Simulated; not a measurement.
# Si: what the fields show

```
CELL_PARAMETERS angstrom
3.83132 0.00000 0.00000
-1.91566 3.31802 0.00000
0.00000 0.00000 6.33262
ATOMIC_POSITIONS crystal
Si 0.33333 0.66667 0.06301
Si 0.66667 0.33333 0.56301
Si 0.33333 0.66667 0.43699
Si 0.66667 0.33333 0.93699
```

Space group P6₃/mmc; a structure from a database of computed crystals, not necessarily the ambient phase.

Method: DFT PBE, scalar-relativistic, plane waves, PAW.

Core electrons are frozen (PAW), and the valence fields are smoothed inside the atomic spheres.

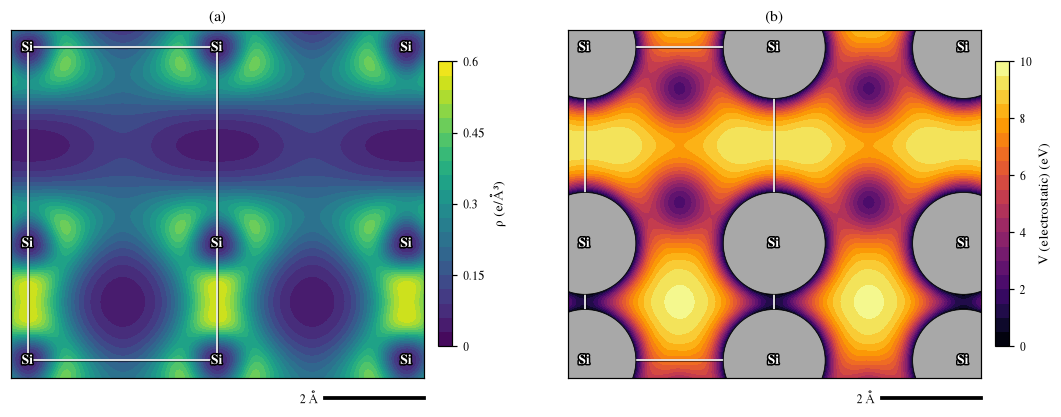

Figure 1. (a) valence charge density (pseudo); (b) electrostatic potential (local pseudopotential plus Hartree) felt by an electron on the (100) plane of the conventional cell. Grey discs cover the atomic cores in the potential map.

Question: Interpret the plot.

Answer: The section cuts through Si sites.
Si–Si (2.37 Å): ρ at the midpoint is about 0.56 e/Å³.
Between the atoms the lowest density in this plane is 0.04 e/Å³.
Outside the cores the potential energy rises away from the atoms and is highest about 2.2 Å from the nearest atoms; its zero is arbitrary.

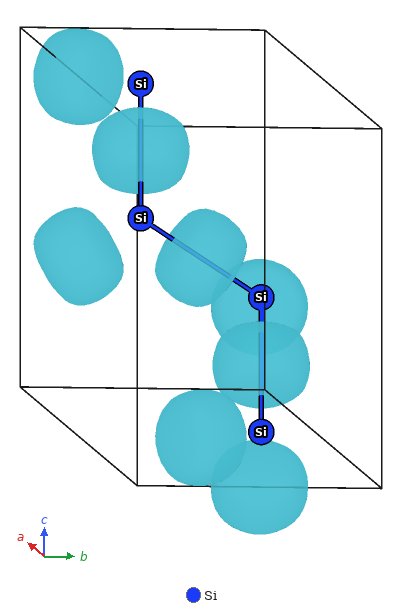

Figure 2. Isosurface of the electron localisation function at 0.75 (cyan), seen at an oblique angle. Core shells and regions of very low density are left out. Sticks mark near contacts.

Question: Describe the localisation domains.

Answer: At this value the surface marks out eight regions between bonded Si–Si atoms (shared pairs), counted in one cell of 4 atoms. Regions shared between cells count once.


Si–Si (2.35 Å): the ELF peaks at about 0.95 between the atoms (localised, covalent bonding).

Question: Metal or insulator at this level of theory?

Answer: It is gapped, with a Kohn–Sham gap of 0.42 eV on the k-point mesh, an upper bound to the gap of this method.

Cost: the PBE single point behind this (4 atoms in its input) needed 2.4 s (wall time) on one thread of AMD EPYC 9R45 (Zen 5). Command: `dft run input.yaml --threads 1 --pin off --max-ram 2560MiB --backend cpu --events-out ev --progress --plain --runs-dir out`. The host was shared, so the time is rough. The program was a development build.
